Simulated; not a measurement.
SiH6SO2: single-point calculation

- system: SiH6SO2
- method: RKS PBE0-D4/def2-TZVPP

The geometry is a transition state. The reaction was set up to form Si1–S7 and O2–H6 and to break Si1–O2 and H6–S7 (atoms counted from 1 in the order of the input); sticks are drawn by distance alone. The geometry comes from this level: PBE0-D4/def2-TZVP.

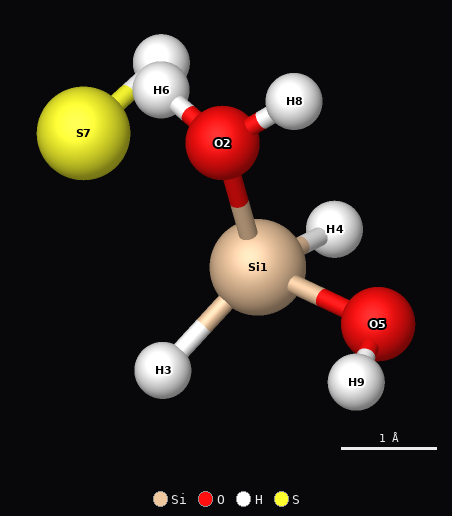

Fig. 1: The structure as given in the input (ball-and-stick view, seen at a tilt; atoms are numbered from 1 in the order of the input). Bond lengths as drawn: H–O 0.96 to 1.06 Å, H–S 1.34 Å, H–Si 1.47 to 1.48 Å and O–Si 1.68 to 1.84 Å.

### The input
```yaml
crystal:
  periodic: [false, false, false]
  atoms:
    - {symbol: Si, position_ang: [-0.497640, 0.433148, -0.030550]}
    - {symbol: O, position_ang: [0.772481, -0.623226, 0.769107]}
    - {symbol: H, position_ang: [-0.191859, 1.866428, 0.150762]}
    - {symbol: H, position_ang: [-1.262974, -0.174422, -1.132798]}
    - {symbol: O, position_ang: [-1.612013, 0.121924, 1.181965]}
    - {symbol: H, position_ang: [1.429889, -0.653346, -0.060117]}
    - {symbol: S, position_ang: [1.470378, 0.388376, -1.612518]}
    - {symbol: H, position_ang: [0.470958, -1.449110, 1.169268]}
    - {symbol: H, position_ang: [-1.547163, 0.657986, 1.974017]}
    - {symbol: H, position_ang: [0.967943, -0.567658, -2.409135]}
basis:
  gaussian: {orbitals: def2-TZVPP}
hamiltonian: {xc: pbe0, dispersion: d4}
output: {orbitals: {seedname: orbitals}}
```

Run on 4 threads of Arm Neoverse V1, 23 GiB of memory available, shared host.

Launched with:
```bash
dft run in.yaml --threads 4 --pin off --events-out ev --progress --plain --max-ram 9574MiB
```

### Output
```
Functional definition: PBE0
  name "PBE0"
  cite "Adamo & Barone, J. Chem. Phys. 110, 6158 (1999) doi:10.1063/1.478522"
  cite "Perdew, Burke & Ernzerhof, Phys. Rev. Lett. 77, 3865 (1996) doi:10.1103/PhysRevLett.77.3865"
  parent pbe
  parameter a = 0.25
  parameter kappa = 0.804
  parameter beta = 0.06672455060314922
  exchange = (1 - a)*pbe_x(kappa = kappa, mu = beta*pi^2/3) + a*exact_x
  correlation = pbe_c(beta = beta)
1262 factors; their error is unknown
mean field evaluation 1: about -22890.2320 eV, gradient 6.6e1 eV
mean field evaluation 2: about -22880.3684 eV, gradient 9.9e1 eV
mean field evaluation 4: about -22897.0806 eV, gradient 4.1e0 eV
mean field evaluation 8: about -22897.1426 eV, gradient 2.7e-1 eV
mean field evaluation 16: about -22897.1427 eV, gradient 3.3e-5 eV
mean field -22897.14266767 eV, -841.4544727961 hartree, gradient 3.3e-5 eV, S^2 0.000000; 0 other end points of the search recorded, 0 dependent functions left out
reference -22897.14269674 eV, -841.4544738643 hartree; 26, 26 occupied and 204, 204 virtual orbitals, 1262 factors
Total energy: -22897.31247950 eV, -841.4607132659 hartree
```

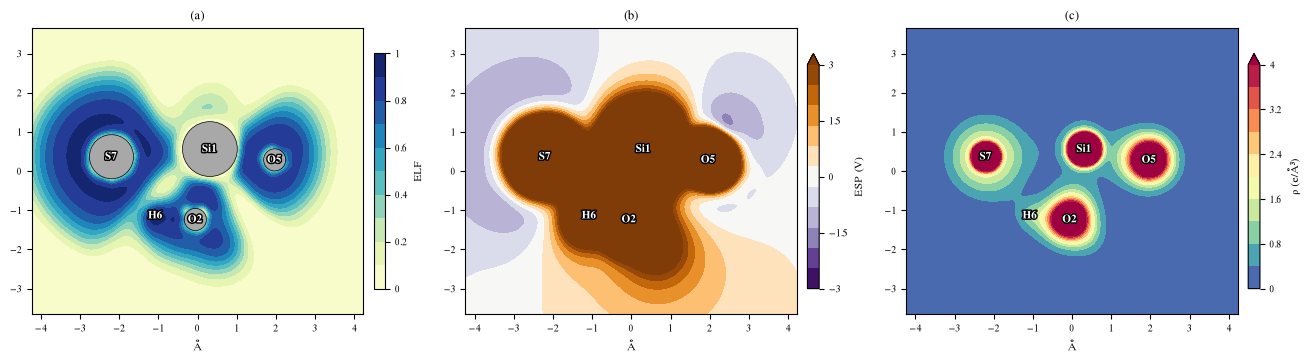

Fig. 2: (a) electron localisation function; (b) molecular electrostatic potential; (c) total electron density on the plane of atoms O2, Si1 and O5. Grey discs, where drawn, cover atomic cores. The section cuts through Si, O, H and S sites. Si–O (1.84 Å): ρ at the midpoint is about 0.78 e/Å³; the ELF peaks at about 0.90 between the atoms, which marks a polar covalent bond.

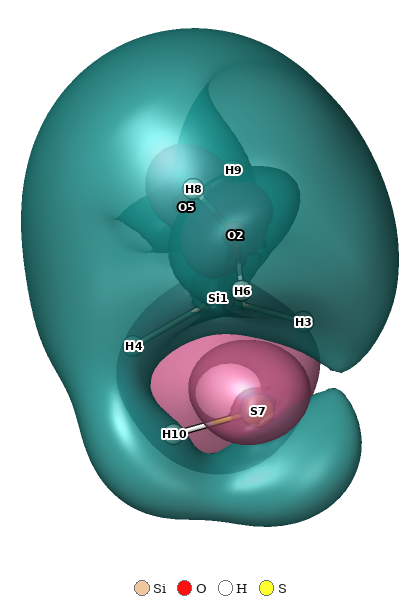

Fig. 3: The LUMO at ±0.04 Å⁻³ᐟ² (teal and pink are the two phases), seen at an oblique angle. Its weight (Hirshfeld) is mainly on H8 (30 %), Si1 (25 %) and O2 (15 %). Its energy is −0.10 eV.

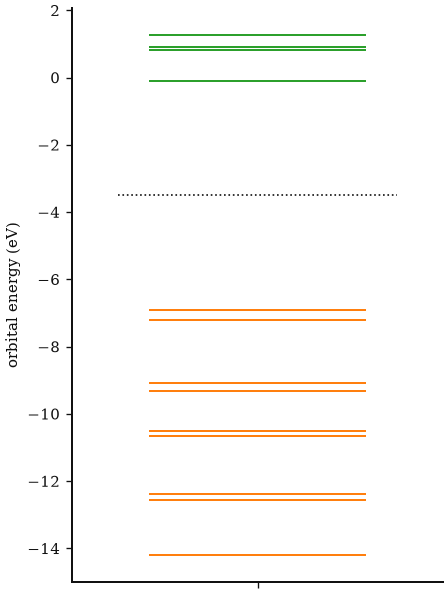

Fig. 4: Orbital energies near the frontier; the dotted line parts filled from empty levels, and levels within 0.02 eV of each other stand side by side. Highest filled −6.90 eV, lowest empty −0.10 eV, 6.80 eV apart.

### Results in brief

- outcome: converged
- total energy: −22897.3125 eV
- mean-field energy: −22897.1427 eV
- dispersion energy: −0.1698 eV
- SCF solution under orbital rotations: stable
- HOMO: −6.90 eV
- LUMO: −0.10 eV
- wall time: 2.7 s (CPU time 10 s)
- peak memory: 0.53 GiB
